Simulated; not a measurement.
**C (Fd-3m): H_i (antibonding, by C), q = 0**

Wanted: the geometry of H_i (antibonding, by C) at charge 0 in C (Fd-3m), and the states that it brings. We take a cell of 128 host atoms with 1 H put in.

Calculated with an electronic-structure code; plane-wave PAW DFT, PBEsol; relaxation and single points of a defect supercell.

**1. Set-up**

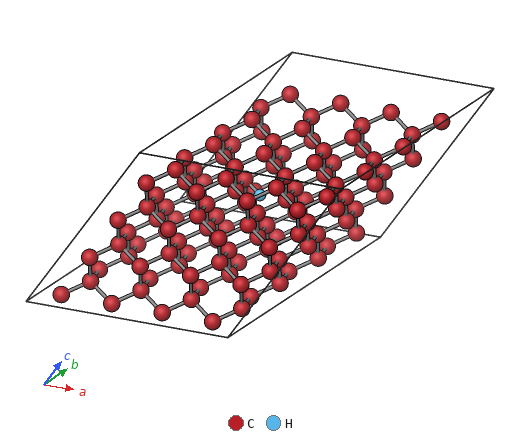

The cell as given, from a free direction (carbon red, hydrogen blue).

The cell holds 129 atoms: 128 C and 1 H. Cell: a = 10.052 Å, b = 10.052 Å, c = 10.052 Å, α = 60.0°, β = 60.0°, γ = 60.0°. It derives from C (space group Fd-3m). Nearest the centre at fractional (0.634, 0.455, 0.455): H129 at 0.00 Å, C85 at 1.10 Å, C86 at 1.57 Å, C78 at 1.57 Å, C84 at 1.57 Å, C117 at 1.74 Å, C115 at 1.74 Å, C109 at 1.74 Å.

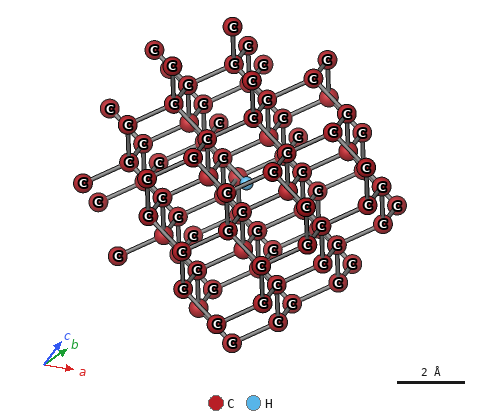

The atoms within 5 Å of the centre.

The host's dielectric constants go in as inputs: 5.87 for the electrons alone, 5.87 with the ions, from a response run on this crystal (DFPT, PBEsol) at that run's own cell.

The cell's shortest repeat is 10.1 Å.

Spin is on, and the cell's moment is fixed at 1 μB.

**2. Relaxing the atoms, PBEsol**

Random displacements of about 0.05 Å break the site symmetry at the start, so that the relaxation can reach a distorted minimum if there is one. Forces are taken at one point at (¼, ¼, ¼). The electron count is odd, so at least one spin is unpaired; this run locks the moment at 1 μB.

The input, q0_M1.relax/input.yaml:

```yaml
crystal:
  lattice:
    - [0.0, 7.107606, 7.107606]
    - [7.107606, 0.0, 7.107606]
    - [7.107606, 7.107606, 0.0]
  atoms:
    - { symbol: C, position: [0.0, 0.0, 0.0] }
    - { symbol: C, position: [0.0625, 0.0625, 0.0625] }
[... 8 atom lines left out ...]
    - { symbol: C, position: [0.0, 0.25, 0.25] }
    - { symbol: C, position: [0.0625, 0.3125, 0.3125] }
    - { symbol: C, position: [0.0, 0.25, 0.5] }
[... 5 atom lines left out ...]
    - { symbol: C, position: [0.0, 0.5, 0.25] }
[... 26 atom lines left out ...]
    - { symbol: C, position: [0.3125, 0.3125, 0.5625] }
[... 1 atom line left out ...]
    - { symbol: C, position: [0.3125, 0.3125, 0.8125] }
[... 3 atom lines left out ...]
    - { symbol: C, position: [0.3125, 0.5625, 0.3125] }
    - { symbol: C, position: [0.25, 0.5, 0.5] }
    - { symbol: C, position: [0.3125, 0.5625, 0.5625] }
    - { symbol: C, position: [0.25, 0.5, 0.75] }
    - { symbol: C, position: [0.3125, 0.5625, 0.8125] }
[... 3 atom lines left out ...]
    - { symbol: C, position: [0.3125, 0.8125, 0.3125] }
    - { symbol: C, position: [0.25, 0.75, 0.5] }
    - { symbol: C, position: [0.3125, 0.8125, 0.5625] }
[... 9 atom lines left out ...]
    - { symbol: C, position: [0.5625, 0.0625, 0.8125] }
[... 3 atom lines left out ...]
    - { symbol: C, position: [0.5625, 0.3125, 0.3125] }
    - { symbol: C, position: [0.5, 0.25, 0.5] }
    - { symbol: C, position: [0.5625, 0.3125, 0.5625] }
    - { symbol: C, position: [0.5, 0.25, 0.75] }
    - { symbol: C, position: [0.5625, 0.3125, 0.8125] }
[... 1 atom line left out ...]
    - { symbol: C, position: [0.5625, 0.5625, 0.0625] }
    - { symbol: C, position: [0.5, 0.5, 0.25] }
    - { symbol: C, position: [0.5625, 0.5625, 0.3125] }
    - { symbol: C, position: [0.5, 0.5, 0.5] }
    - { symbol: C, position: [0.5625, 0.5625, 0.5625] }
    - { symbol: C, position: [0.5, 0.5, 0.75] }
    - { symbol: C, position: [0.5625, 0.5625, 0.8125] }
[... 1 atom line left out ...]
    - { symbol: C, position: [0.5625, 0.8125, 0.0625] }
    - { symbol: C, position: [0.5, 0.75, 0.25] }
    - { symbol: C, position: [0.5625, 0.8125, 0.3125] }
    - { symbol: C, position: [0.5, 0.75, 0.5] }
    - { symbol: C, position: [0.5625, 0.8125, 0.5625] }
[... 7 atom lines left out ...]
    - { symbol: C, position: [0.8125, 0.0625, 0.5625] }
[... 4 atom lines left out ...]
    - { symbol: C, position: [0.75, 0.25, 0.25] }
    - { symbol: C, position: [0.8125, 0.3125, 0.3125] }
    - { symbol: C, position: [0.75, 0.25, 0.5] }
    - { symbol: C, position: [0.8125, 0.3125, 0.5625] }
    - { symbol: C, position: [0.75, 0.25, 0.75] }
[... 2 atom lines left out ...]
    - { symbol: C, position: [0.8125, 0.5625, 0.0625] }
    - { symbol: C, position: [0.75, 0.5, 0.25] }
    - { symbol: C, position: [0.8125, 0.5625, 0.3125] }
    - { symbol: C, position: [0.75, 0.5, 0.5] }
    - { symbol: C, position: [0.8125, 0.5625, 0.5625] }
[... 4 atom lines left out ...]
    - { symbol: C, position: [0.75, 0.75, 0.25] }
[... 5 atom lines left out ...]
    - { symbol: H, position: [0.634029, 0.455324, 0.455324] }
  host:
    repeats: [4, 4, 4]
    atoms:
      - { symbol: C, position: [0.0, 0.0, 0.0] }
      - { symbol: C, position: [0.25, 0.25, 0.25] }
basis:
  ecutwfc: 420
  xc_grid: 2
hamiltonian:
  xc: pbesol
kpoints:
  mp_grid: { grid: [1, 1, 1], shift: [0.25, 0.25, 0.25] }
magnetization:
  spin_polarized: true
  initial_magnetization: 1
  spin_locking: { lock_magnetization: hard }
scf:
  occupations: { method: fixed }
  max_iter: 60
output:
  forces: true
  charged_corrections:
    epsilon: 5.87
    static_epsilon: 5.87
    defect_position: [0.634029, 0.455324, 0.455324]
relax:
  f_tol: 0.02
  max_steps: 80
  random_displacement: { amplitude: 0.05, seed: 637 }
checkpoint:
  write: "../q0_M1.relax.run"
  compress: false
  write_wavefunctions: true
  write_every: 100000
```

Started as:

```
dft run input.yaml --threads 8 --pin off --max-ram 22609MiB --backend cpu --events-out ev --progress --plain --runs-dir out
```

Numbers of over 12 decimals in the logs are rounded to 6 here.

Output:

```text
[... repeated set-up lines and file paths are left out, and long positions are rounded to six places ...]
Engine: dft, aarch64-unknown-linux-gnu
Pseudopotentials: kind: paw
Pseudopotential: C, paw, valence charge 4, recommended cutoff 420 eV (normal), C.paw
Pseudopotential: H, paw, valence charge 1, recommended cutoff 420 eV (normal), H.paw
Functional definition: PBEsol
  exchange = pbesol_x
  correlation = pbesol_c
Crystal: 129 atoms, lattice volume = 718.125 Å³
Basis set: ecut = 420 eV, 14163 PW (Γ), exchange–correlation on 144×144×144 points (8 copies of the dense FFT grid, shifted against one another)
Bands: 386, of which v1, the nominal top of the filled ones, is band 257 counted from 1 (256 counted from 0)
Symmetry: 1 space group operations
k-points: 1
Non-local potential: C, projectors of the file, l = 0: 2, l = 1: 2, l = 2: 1
Non-local potential: H, projectors of the file, l = 0: 2, l = 1: 1
PAW form: soft (Blöchl's): semilocal exchange-correlation on the pseudo side does not see the compensation charge
PAW frozen core: C, regenerated for the run's functional, and the local potential with it (the file was generated under x = pbe(κ = 0.804, μ = 0.219515), c = pbe(β = 0.066725))
PAW one-centre angular grid: C, 110 points (default); XC on 64 Gauss nodes
PAW one-centre angular grid: H, 110 points (default); XC on 64 Gauss nodes
Initial density: superposition of atomic densities (chi_scale 0.1, normalization cell)
Starting moments: Σ|m| = 1 μB on 129 of 129 sites
Initial wavefunctions: pseudopotential atomic-orbital guess
Functional: x = pbesol(κ = 0.804, μ = 0.123457), c = pbesol(β = 0.046)
SCF iter   1: F=—  HF=-31605.633559 eV  |F-HF|=—  |Δ(HF+E_count)|=         —  Δρ=7.13e-2 (↑7.12e-2 ↓7.13e-2)  dr2=1.02e2  dr2_m=1.46e-1  M=1.000 μB ∫|m|=1.001 μB  β_m=0.30  ethr=3.10e-3  ⟨swp⟩=4.0  Hψ=2620  notcnv=0  defer=242
preconditioner: auto → Resta (q_TF=auto, 2.580 Å⁻¹)  ε∞=4.3  [insulator: Δε(μ)=1.362 eV  Ē_g=17.265 eV  n_scr=180 (ndim 8)  ℏωp=31.4 eV  f_vac=0.000  ε∞_Penn≈4.3]
spin=Collinear: Resta preconditioning applied to the charge; magnetization (m = ρ↑ − ρ↓) channel mixes plain (no charge-response kernel on spin).
SCF iter   2: F=—  HF=-31589.914231 eV  |F-HF|=—  |Δ(HF+E_count)|=    1.57e1  Δρ=5.17e-2 (↑5.17e-2 ↓5.17e-2)  dr2=5.47e1  dr2_m=8.43e-2  M=1.000 μB ∫|m|=1.008 μB  β_m=0.65  ethr=3.10e-3  ⟨swp⟩=3.0  Hψ=1287  notcnv=0  defer=249
SCF iter   3: F=—  HF=-31570.618263 eV  |F-HF|=—  |Δ(HF+E_count)|=    1.93e1  Δρ=3.78e-3 (↑3.78e-3 ↓3.74e-3)  dr2=1.61e-1  dr2_m=3.76e-4  M=1.000 μB ∫|m|=1.109 μB  β_m=0.81  ethr=3.10e-3  ⟨swp⟩=2.5  Hψ=1061  notcnv=0  defer=248
SCF iter   4: F=—  HF=-31570.800437 eV  |F-HF|=—  |Δ(HF+E_count)|=   1.82e-1  Δρ=1.15e-3 (↑1.14e-3 ↓1.15e-3)  dr2=1.71e-2  dr2_m=5.53e-5  M=1.000 μB ∫|m|=1.076 μB  β_m=0.90  ethr=3.13e-5  ⟨swp⟩=2.5  Hψ=1246  notcnv=0  defer=255
SCF iter   5: F=—  HF=-31570.814237 eV  |F-HF|=—  |Δ(HF+E_count)|=   1.38e-2  Δρ=2.10e-4 (↑2.10e-4 ↓2.07e-4)  dr2=1.18e-3  dr2_m=6.83e-7  M=1.000 μB ∫|m|=1.077 μB  β_m=0.81  ethr=3.34e-6  ⟨swp⟩=2.0  Hψ=1047  notcnv=0  defer=255
SCF iter   6: F=—  HF=-31570.813340 eV  |F-HF|=—  |Δ(HF+E_count)|=   8.97e-4  Δρ=3.89e-5 (↑3.89e-5 ↓3.61e-5)  dr2=1.77e-5  dr2_m=1.96e-7  M=1.000 μB ∫|m|=1.078 μB  β_m=0.89  ethr=2.31e-7  ⟨swp⟩=2.0  Hψ=1042  notcnv=0  defer=245
SCF iter   7: F=-31570.813366 eV  HF=-31570.813368 eV  |F-HF|=1.55e-6  |Δ(HF+E_count)|=   2.74e-5  Δρ=1.26e-5 (↑1.16e-5 ↓1.26e-5)  dr2=3.10e-6  dr2_m=1.36e-8  M=1.000 μB ∫|m|=1.078 μB  ethr=1.95e-9  ⟨swp⟩=3.0  Hψ=1767  notcnv=0
SCF 1 converged in 7 iterations: F = -31570.813366 eV  dr2 = 3.10e-6
  greatest PAW one-centre occupation: 0.666 electrons in one spin orbital (limit 2), on the C atom at site 53 (counted from 0), in its partial waves of l = 0
relax step   1: F+E_penalty+E_count = -31570.81336628 eV  Δ(F+E_penalty+E_count) = +0.000e0 eV  max|allowed force component| = 3.632e0 eV/Å  Δτ_max = 0.0000 Å  (7 SCF iters, dr2 threshold 1.00e-5 eV, accepted)
[... the SCF cycles and remarks between the steps are left out from here to the last step ...]
relax step   2: F+E_penalty+E_count = -31577.26257852 eV  Δ(F+E_penalty+E_count) = -6.449e0 eV  max|allowed force component| = 1.605e0 eV/Å  Δτ_max = 0.1009 Å  (5 SCF iters, dr2 threshold 1.00e-4 eV, accepted)
relax step   3: F+E_penalty+E_count = -31578.92753287 eV  Δ(F+E_penalty+E_count) = -1.665e0 eV  max|allowed force component| = 2.886e-1 eV/Å  Δτ_max = 0.2000 Å  (5 SCF iters, dr2 threshold 1.00e-4 eV, accepted)
relax step   4: F+E_penalty+E_count = -31578.96346744 eV  Δ(F+E_penalty+E_count) = -3.593e-2 eV  max|allowed force component| = 5.143e-2 eV/Å  Δτ_max = 0.1034 Å  (6 SCF iters, dr2 threshold 5.21e-6 eV, accepted)
relax step   5: F+E_penalty+E_count = -31578.96373294 eV  Δ(F+E_penalty+E_count) = -2.655e-4 eV  max|allowed force component| = 4.163e-2 eV/Å  Δτ_max = 0.0061 Å  (5 SCF iters, accepted)
SCF iter   1: F=—  HF=-31578.965180 eV  |F-HF|=—  |Δ(HF+E_count)|=         —  Δρ=8.70e-5 (↑8.70e-5 ↓8.27e-5)  dr2=9.92e-5  dr2_m=2.88e-6  M=1.000 μB ∫|m|=1.076 μB  β_m=0.30  ethr=1.78e-7  ⟨swp⟩=4.5  Hψ=1458  notcnv=0  defer=254
SCF iter   2: F=—  HF=-31578.964378 eV  |F-HF|=—  |Δ(HF+E_count)|=   8.02e-4  Δρ=6.20e-5 (↑6.20e-5 ↓5.86e-5)  dr2=4.80e-5  dr2_m=1.54e-6  M=1.000 μB ∫|m|=1.076 μB  β_m=0.65  ethr=1.93e-8  ⟨swp⟩=1.0  Hψ=788  notcnv=0  defer=244
SCF iter   3: F=—  HF=-31578.964363 eV  |F-HF|=—  |Δ(HF+E_count)|=   1.51e-5  Δρ=3.97e-6 (↑3.97e-6 ↓3.55e-6)  dr2=2.11e-7  dr2_m=9.61e-9  M=1.000 μB ∫|m|=1.076 μB  β_m=0.64  ethr=9.36e-9  ⟨swp⟩=2.0  Hψ=996  notcnv=0  defer=244
iter 4 did not close the SCF: its close was put off for a magnetic moment that had not settled (scf_convergence_deferred on its scf_iter line)
SCF iter   4: F=-31578.964363 eV  HF=-31578.964363 eV  |F-HF|=1.56e-10  |Δ(HF+E_count)|=   2.63e-8  Δρ=1.22e-6 (↑1.22e-6 ↓1.12e-6)  dr2=1.77e-8  dr2_m=1.29e-9  M=1.000 μB ∫|m|=1.076 μB  β_m=0.77  ethr=1.95e-11  ⟨swp⟩=3.5  Hψ=1807  notcnv=0
SCF iter   5: F=-31578.964363 eV  HF=-31578.964363 eV  |F-HF|=7.28e-11  |Δ(HF+E_count)|=   2.76e-9  Δρ=2.54e-7 (↑2.54e-7 ↓2.47e-7)  dr2=1.02e-9  dr2_m=9.02e-11  M=1.000 μB ∫|m|=1.076 μB  ethr=3.46e-12  ⟨swp⟩=1.0  Hψ=1812  notcnv=0
SCF 6 converged in 5 iterations: F = -31578.964363 eV  dr2 = 1.02e-9
relax step   6: F+E_penalty+E_count = -31578.96436329 eV  Δ(F+E_penalty+E_count) = -6.303e-4 eV  max|allowed force component| = 4.682e-3 eV/Å  Δτ_max = 0.0014 Å  (5 SCF iters, accepted)
NSCF: frozen V_eff on 1 k-points
the band table was solved once a step of the walk had ended and its energy, with any forces and stress, was formed, with the checks that follow a solve (3639 applications of the Hamiltonian). They found nothing against the state; [...]
SCF converged after 5 iterations
Magnetization: 1.0000 μB (257.0000 up, 256.0000 down)
Absolute magnetization: 1.0770 μB (∫|ρ↑−ρ↓|, with the PAW one-centre terms)
Spin contamination: 0.0015 ħ² per cell (⟨S²⟩ above its minimum at these occupations)
Per-site moments (μB) at R_I (Å): [(6.300981330190784e-5, 0.634385), (2.715232317416965e-5, 0.634405), (0.000279181, 0.634119), [... 126 left out ...]
Free energy (F): -31578.964363 eV
Harris-Foulkes:  -31578.964363 eV  (|F-HF|=7.28e-11)
Internal energy: -31578.964363 eV  (E = F + TS)
E sigma→0 (E₀):  -31578.964363 eV
Fermi energy:    15.469594 (↑ 15.469594, ↓ 13.315976) eV
--- Per-component energies (eV) ---
  E_band       = 2289.531587
  E_kinetic    = 11863.502195
  E_local      = -7735.762678  (includes V_loc(G=0)·N_el)
  E_nonlocal   = 3424.728006
  E_hartree    = 1676.882739
  E_xc         = -6214.360819
  E_vxc        = -7739.601103  (∫ρ·V_xc dr)
  E_paw        = -12209.763057  (= ΣΔE_a)
  E_vpaw       = -877.100348  (= ΣTr[D̂ρ^β])
  E_aug_tail   = -0.000048  (compensation charges beyond the density's cutoff)
  E_ewald      = -22386.891566
  E_core_change = 2.700865  (= ΣΔE_core)
  E_smearing   = -0.000000  (= −TS)
  E_closure    = 0.000000  (closes the sum)
  Σ components = -31578.964363   (vs F -31578.964363, Δ=0.00e0)
--- Forces (eV/Å), atoms counted from 1 ---
  atom   1  C     -0.00018033     0.00006561     0.00051264
  atom   2  C      0.00012759     0.00044958    -0.00015829
  [... 75 atoms left out ...]
  atom  78  C     -0.00036180     0.00106653     0.00456513
  [... 5 atoms left out ...]
  atom  84  C     -0.00089016    -0.00226902    -0.00083054
  atom  85  C     -0.00306688     0.00468224     0.00065515
  atom  86  C      0.00017299     0.00085731    -0.00077460
  [... 22 atoms left out ...]
  atom 109  C     -0.00015059     0.00139206    -0.00318160
  atom 110  C      0.00063322    -0.00462872    -0.00173171
  [... 4 atoms left out ...]
  atom 115  C      0.00121328     0.00234245    -0.00376195
  atom 116  C      0.00045800    -0.00051979     0.00262693
  atom 117  C      0.00010784     0.00028305    -0.00282571
  [... 11 atoms left out ...]
  atom 129  H      0.00138766    -0.00202568     0.00139157
  max |Σ_I F_I| component: 8.97e-7 eV/Å
--- Band table (eV) ---
  k-point 0 ↑: bands = ["-8.0909", "-7.2276", "-6.7370", "-6.6074", [... 378 left out ...] "24.5106", "24.5202", "24.5204", "24.5375"]
  k-point 0 ↓: bands = ["-8.0676", "-7.1997", "-6.6736", "-6.6000", [... 378 left out ...] "24.5209", "24.5304", "24.5306", "24.5416"]
--- Relaxed structure (6 steps of the walk, 6 accepted, 0 SCFs on fresh bases) ---
  F+E_penalty+E_count = -31578.96436329 eV   max|allowed force component| = 4.682e-3 eV/Å
  atoms:
    - { symbol: C, position: [-0.001024, 0.000462, 0.000493] }
    - { symbol: C, position: [0.061547, 0.063009, 0.063037] }
    [... 75 atoms left out ...]
    - { symbol: C, position: [0.559622, 0.311162, 0.565038] }
    [... 5 atoms left out ...]
    - { symbol: C, position: [0.559649, 0.564995, 0.311201] }
    - { symbol: C, position: [0.498116, 0.500785, 0.500803] }
    - { symbol: C, position: [0.559549, 0.564955, 0.564978] }
    [... 22 atoms left out ...]
    - { symbol: C, position: [0.749252, 0.249680, 0.500788] }
    - { symbol: C, position: [0.813455, 0.311063, 0.564990] }
    [... 4 atoms left out ...]
    - { symbol: C, position: [0.749260, 0.500779, 0.249673] }
    - { symbol: C, position: [0.813433, 0.564942, 0.311104] }
    - { symbol: C, position: [0.749242, 0.500754, 0.500778] }
    [... 11 atoms left out ...]
    - { symbol: H, position: [0.686238, 0.437628, 0.437807] }
```

The job ended after 2 min (8 threads of Arm Neoverse V2, shared host; peak memory 3.4 GiB).

Relaxation path:

| step | energy less that of the first step (eV) | largest force component (eV/Å) |
| --- | --- | --- |
| 1 | 0.0000 | 3.6317 |
| 2 | -6.4492 | 1.6049 |
| 3 | -8.1142 | 0.2886 |
| 4 | -8.1501 | 0.0514 |
| 5 | -8.1504 | 0.0416 |
| 6 | -8.1510 | 0.0047 |

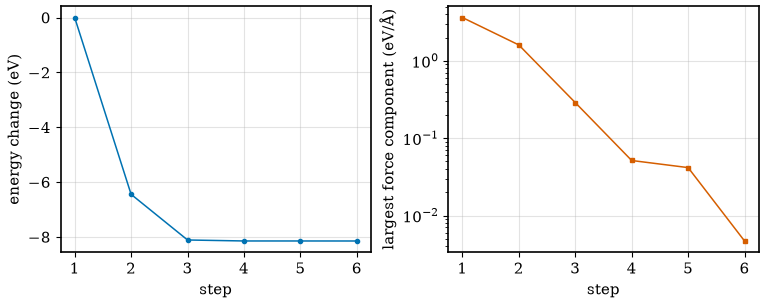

Energy and largest force along the relaxation.

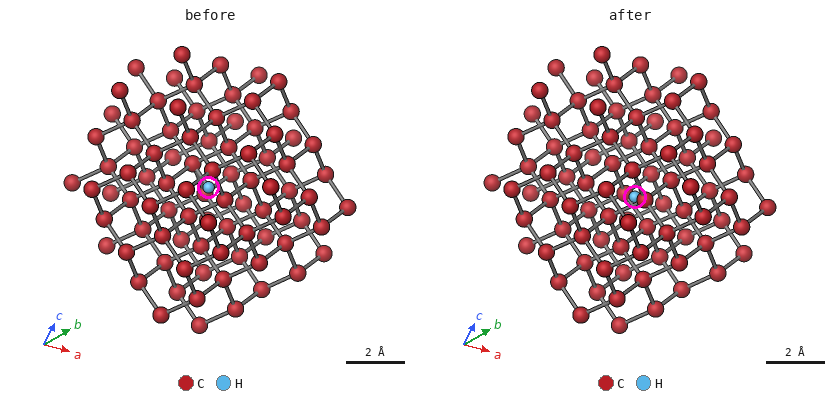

Before and after: the atoms that start within 5 Å of the centre. H129, which moves most, is ringed if it is among them.

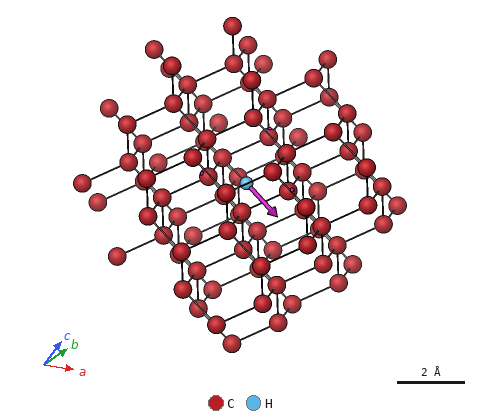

Displacements in the relaxation from the typed sites near the centre, exaggerated, the mean shift taken out; the longest in the cell stands for 0.43 Å.

The atoms that moved most (Å, from the sites as typed, ahead of the random displacement, the mean shift of all atoms taken out):

| atom | dx | dy | dz | length |
| --- | --- | --- | --- | --- |
| H129 | -0.256 | 0.248 | 0.247 | 0.433 |
| C86 | 0.030 | -0.002 | -0.002 | 0.030 |
| C78 | 0.003 | -0.001 | -0.028 | 0.028 |
| C84 | 0.003 | -0.028 | -0.001 | 0.028 |
| C110 | 0.002 | 0.026 | -0.002 | 0.026 |
| C116 | 0.002 | -0.002 | 0.026 | 0.026 |
| C108 | -0.024 | -0.001 | -0.001 | 0.024 |
| C54 | 0.014 | -0.011 | -0.011 | 0.021 |

The largest force component ends at 0.0047 eV/Å, within the tolerance of 0.02 eV/Å. The energy fell by 8.15 eV, counted from the randomly displaced start.

Neighbours of H129 at the end:

| atom | distance (Å) |
| --- | --- |
| C109 | 1.543 |
| C85 | 1.544 |
| C115 | 1.544 |
| C117 | 1.552 |
| C78 | 1.799 |
| C108 | 1.799 |
| C84 | 1.800 |
| C110 | 1.808 |
| C86 | 1.809 |
| C116 | 1.809 |

(Continued in part 2 of 2.)

[Logs are printed without paths, hosts, clocks, repeated set-up lines and the standing remarks that a program may print on its own settings, such as how far it seeks lower states.]

[Hosts, paths, dates, database ids (printed as entryN), source tags and the programs' standing remarks are cut or masked in the printed files.]

[A defect's name tells the site on which it was built; relaxed atoms can leave that site.]

[For some hosts the program warned that the k-mesh of the response run may be too coarse for force constants and the static dielectric constant; such warnings are not shown here.]
